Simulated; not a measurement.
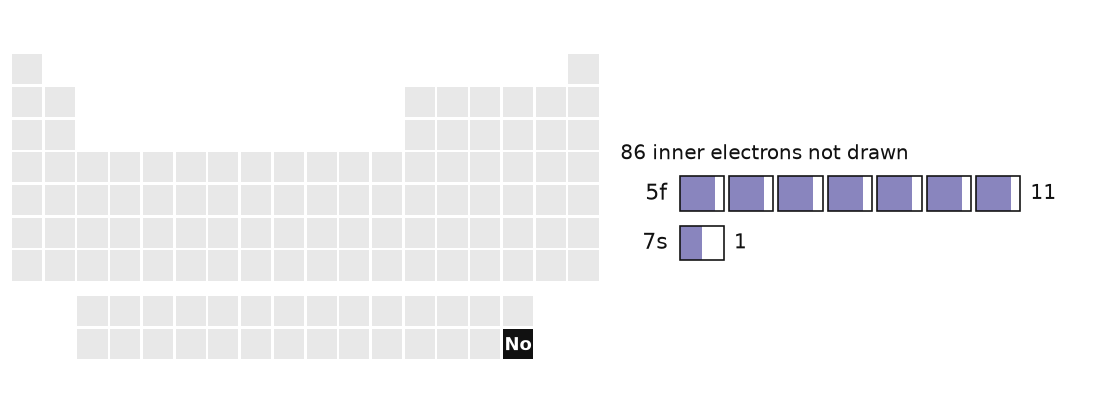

Left, the place of nobelium in the periodic table; right, the outer shells as the input fills them: a box for each of the 2l + 1 orbitals, shaded by the share of the shell that is filled, with the electron count at the right.

# Run report: No⁴⁺, atomic calculation

The No⁴⁺ ion in the configuration [Rn] 5f11 7s1 (high spin). Computed at this level: scalar-relativistic Kohn-Sham, BLYP, spin-polarised, spherical densities, finite nucleus (the in-house radial solver).

### Input
```
Z 102
configuration [Rn] 5f11 7s1
relativity scalar-relativistic
functional b88,lyp
spin polarised
nucleus finite rms 5.8989 fm
c 137.035999084
```

Energies in input and log are in hartree, lengths in bohr (the nuclear radius in fm).

Hardware: 1 CPU thread, shared host.

### The program's output
```
1s      1   1.0000       -5512.70688635
2s      1   1.0000       -1075.83747480
2p      1   3.0000        -856.94539721
3s      1   1.0000        -281.81709571
3p      1   3.0000        -222.43745022
3d      1   5.0000        -178.93473332
4s      1   1.0000         -77.41950903
4p      1   3.0000         -58.10846498
4d      1   5.0000         -41.53175820
4f      1   7.0000         -24.98964052
5s      1   1.0000         -19.58244857
5p      1   3.0000         -13.33928457
5d      1   5.0000          -7.58493145
5f      1   7.0000          -2.29213865
6s      1   1.0000          -4.32326145
6p      1   3.0000          -2.76558558
7s      1   1.0000          -1.39915717
1s      2   1.0000       -5512.70618497
2s      2   1.0000       -1075.83633229
2p      2   3.0000        -856.94423811
3s      2   1.0000        -281.79750375
3p      2   3.0000        -222.41641196
3d      2   5.0000        -178.91787448
4s      2   1.0000         -77.40667132
4p      2   3.0000         -58.09773240
4d      2   5.0000         -41.51964957
4f      2   7.0000         -24.97069579
5s      2   1.0000         -19.52574641
5p      2   3.0000         -13.26852494
5d      2   5.0000          -7.50585901
5f      2   4.0000          -2.21599072
6s      2   1.0000          -4.26054344
6p      2   3.0000          -2.71813738
7s      2   0.0000          -1.36431226
Etot -36538.9222034569
Ekin 45156.54441247849
Encl -94318.43819807538
Eh 13193.575771737706
Exc -570.6041895977185
err 1.729018999395744e-08
it 15
```

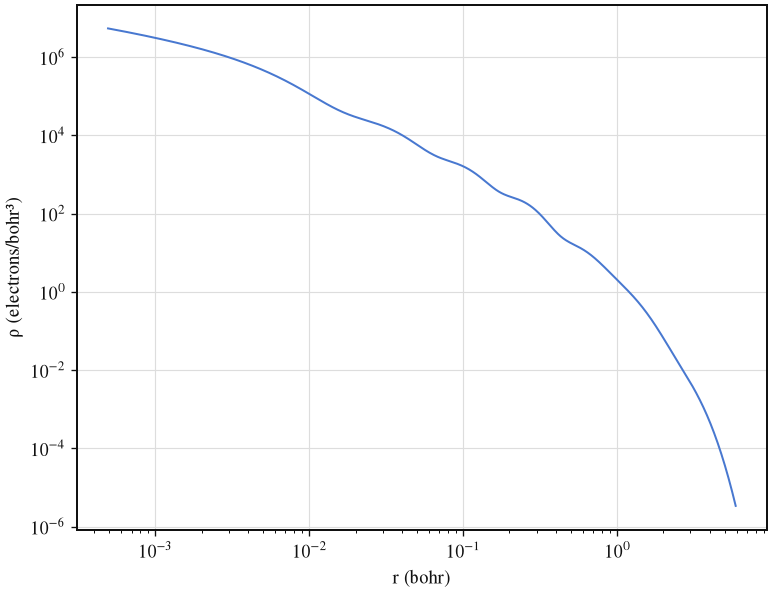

The electron density ρ(r) on a logarithmic scale. The density falls from 5.4×10⁶ electrons/bohr³ at the inner end (r = 0.00049 bohr) to 0.001 at r = 3.69 bohr, a common measure of the size of an atom or ion. The highest occupied orbital, 7s up (⟨r⟩ = 2.57 bohr, −38.1 eV), is also the most diffuse and sets the fall-off far out: over the last part drawn ln ρ falls by 2.7 per bohr, against 2√(−2ε) = 3.3 for the pure exponential. The steps in the slope mark the shells; the radial density has its minima at 0.015, 0.064, 0.18 and 0.51 bohr.

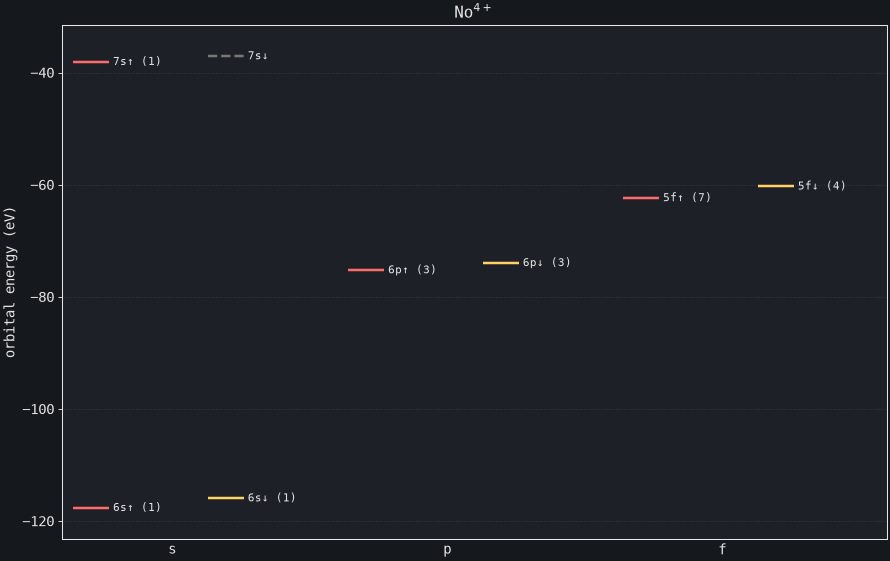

The outer levels are drawn by angular momentum (occupations in brackets, up spins at the left of each column and down spins at the right, empty levels dashed). The highest occupied level is 7s up at −38.1 eV. The highest 3 occupied levels, from the top down, are 7s up (−38.1 eV), 5f down (−60.3 eV), 5f up (−62.4 eV). The lowest empty level drawn is 7s down at −37.1 eV. The largest exchange splitting (down less up) among the shells drawn in both spins is that of 5f, 2.07 eV.

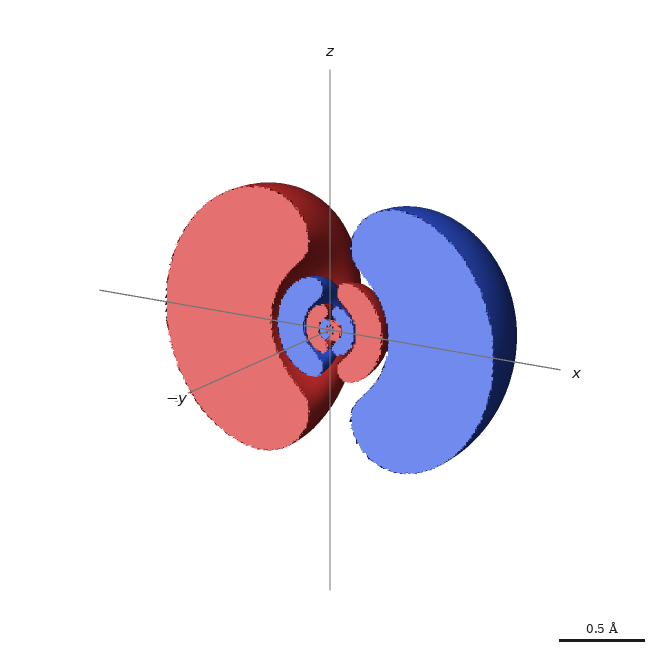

The 6p(x) orbital of up spin. The radial function comes from the spherical calculation and is multiplied by a real spherical harmonic; the overall sign is chosen so that the largest lobe of P(r) is positive; at the scalar-relativistic level it is the large component. The surface of constant |ψ| that holds about 85 % of the electron is drawn, blue where ψ is positive and red where it is negative, with the half in front of the xz plane cut away and the cut face painted. It has the nodal plane yz and 4 radial nodes, at r = 0.0517, 0.146, 0.332 and 0.729 bohr. The outermost maximum of P² lies at 1.30 bohr, ⟨r⟩ = 1.43 bohr, 90 % of the charge lies within 2.05 bohr, and the eigenvalue is −75.3 eV, with 3 electrons in the shell for this spin.

### Summary

- outcome: converged
- total energy: −36538.9222 hartree
- kinetic energy: 45156.5444 hartree
- electron–nucleus energy: −94318.4382 hartree
- Hartree energy: 13193.5758 hartree
- exchange–correlation energy: −570.604190 hartree
- radius at density 0.001 e/bohr³: 3.69 bohr
- SCF iterations: 15

The run behind this took 0.46 s (wall time) on one thread (processor not recorded).
